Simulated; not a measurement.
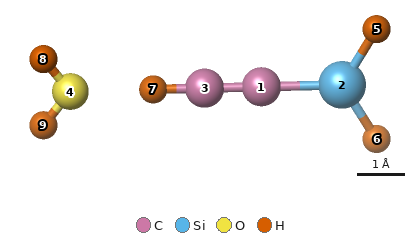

**Figure 1.** The structure as given in the input (ball-and-stick view, seen at a tilt; atoms are numbered from 1 in the order of the input).

Single-point calculation, with input and output: C₂H₅OSi (charge +1)

- system: C₂H₅OSi, charge +1
- method: RHF-CCSD(T), frozen core/def2-TZVPP

The geometry comes from this level: PBE0-D4/def2-TZVP.

## Input
```yaml
crystal:
  periodic: [false, false, false]
  atoms:
    - {symbol: C, position_ang: [-0.109490, 0.964004, -0.674882]}
    - {symbol: Si, position_ang: [-0.260967, 2.364252, -1.681053]}
    - {symbol: C, position_ang: [-0.002485, -0.021227, 0.031284]}
    - {symbol: O, position_ang: [0.253787, -2.352089, 1.692176]}
    - {symbol: H, position_ang: [0.841418, 3.333351, -1.764040]}
    - {symbol: H, position_ang: [-1.491931, 2.585223, -2.453833]}
    - {symbol: H, position_ang: [0.094507, -0.911526, 0.668532]}
    - {symbol: H, position_ang: [1.010734, -2.596265, 2.231684]}
    - {symbol: H, position_ang: [-0.400072, -3.044729, 1.820169]}
basis:
  gaussian: {orbitals: def2-TZVPP}
total_charge: 1
correlation: {method: ccsd_t}
```

Run as:
```bash
dft run in.yaml --threads 2 --pin off --events-out ev --progress --plain --max-ram 4352MiB
```

## The program's output
```
Functional definition: HF
  name "HF"
  cite "Fock, Z. Phys. 61, 126 (1930) doi:10.1007/BF01340294"
  parent pbe
  exchange = exact_x
  correlation = 0
1223 factors; integrals over basis functions are off by at most 1.1e-3 eV
mean field evaluation 1: about -12024.5168 eV, gradient 6.0e1 eV
mean field evaluation 2: about -12024.7705 eV, gradient 5.9e1 eV
mean field evaluation 4: about -12032.0536 eV, gradient 4.0e0 eV
mean field evaluation 8: about -12032.1342 eV, gradient 5.0e-1 eV
mean field evaluation 16: about -12024.5192 eV, gradient 6.0e1 eV
mean field -12032.13573337 eV, -442.1728325270 hartree, gradient 2.7e-6 eV, S^2 0.000000; 0 other end points of the search recorded, 0 dependent functions left out
8 core orbitals not correlated: weight in the atoms' cores, before any rotation towards them, 1.000 or more for the frozen orbitals, at most 0.000 for the correlated occupied ones
reference -12032.13573337 eV, -442.1728325270 hartree; 11, 11 occupied and 186, 186 virtual orbitals, 1223 factors
second order -17.82140372 eV of doubles, -0.00000000 eV of singles
cycle   1  -17.96701789 eV  change   -1.5e-1 eV  update   1.0e-1
cycle   2  -18.47767850 eV  change   -5.1e-1 eV  update   3.2e-2
cycle   3  -18.60068096 eV  change   -1.2e-1 eV  update   1.5e-2
cycle   4  -18.59506190 eV  change    5.6e-3 eV  update   4.0e-3
cycle   5  -18.59546483 eV  change   -4.0e-4 eV  update   1.8e-3
cycle   6  -18.59626901 eV  change   -8.0e-4 eV  update   5.7e-4
cycle   7  -18.59637262 eV  change   -1.0e-4 eV  update   3.1e-4
cycle   8  -18.59630872 eV  change    6.4e-5 eV  update   1.3e-4
cycle   9  -18.59630129 eV  change    7.4e-6 eV  update   7.4e-5
cycle  10  -18.59634287 eV  change   -4.2e-5 eV  update   3.3e-5
cycle  11  -18.59629731 eV  change    4.6e-5 eV  update   1.3e-5
cycle  12  -18.59630593 eV  change   -8.6e-6 eV  update   5.2e-6
```

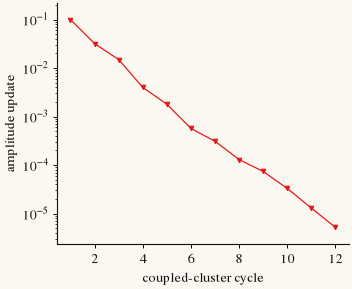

**Figure 2.** Convergence of the coupled-cluster equations: amplitude update against the coupled-cluster cycle. The residual falls at every step.

```
perturbative correction -0.81467578 eV, -0.0299387827 hartree
Total energy: -12051.54671509 eV, -442.8861729477 hartree
```

## Key numbers

- outcome: converged
- total energy: −12051.5467 eV
- mean-field energy: −12032.1357 eV
- CCSD correlation: −18.5963 eV
- (T) correction: −0.8147 eV
- T1 diagnostic: 0.013
- SCF solution under orbital rotations: stable
- hardware: 2 threads of Intel Xeon, 163 GiB of memory available, shared host
- wall time: 22 s (CPU time 43 s)
- peak memory: 2.8 GiB
